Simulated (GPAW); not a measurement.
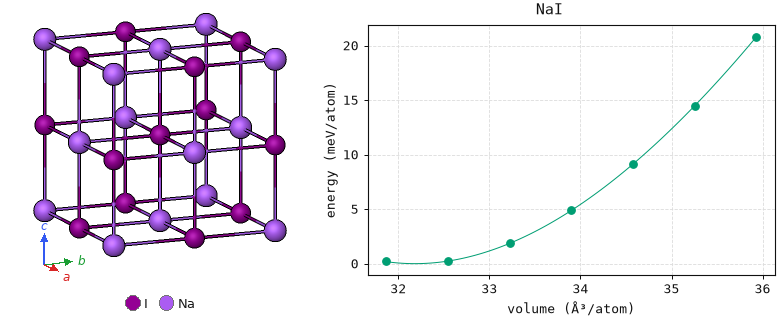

Plotted: energy against volume for NaI, space group Fm-3m (No. 225). The conventional cell is drawn beside the plot.

Structure:
```yaml
crystal:
  lattice:
    - [0.00000, 3.23640, 3.23640]
    - [3.23640, 0.00000, 3.23640]
    - [3.23640, 3.23640, 0.00000]
  atoms:
    - { symbol: I, position: [0.50000, 0.50000, 0.50000] }
    - { symbol: Na, position: [0.00000, 0.00000, 0.00000] }
```

Calculation (GPAW 26.7.0): PAW DFT in plane waves, on a grid or in atomic orbitals, no spin polarisation; energies at scaled volumes of the given cell, shape and fractions fixed, counted from the fit's minimum, third-order Birch-Murnaghan fit. Level: PBE with D3(BJ).

k mesh 6×6×6; occupations Fermi–Dirac; smearing width 0.05 eV; potentials GPAW PAW data sets (gpaw data 1.2.1); wave cutoff 800 eV; program settings basis pw.

> What equilibrium volume and bulk modulus follow from the curve?

A third-order Birch–Murnaghan fit gives V0 = 32.18 Å³/atom, B0 = 18.8 GPa and B′ = 4.7.

The PBE+D3(BJ) equation of state behind this (2 atoms in its input) took 32 s of wall time on one thread of AMD EPYC 9R45 (Zen 5). The host was shared, so the time is rough.
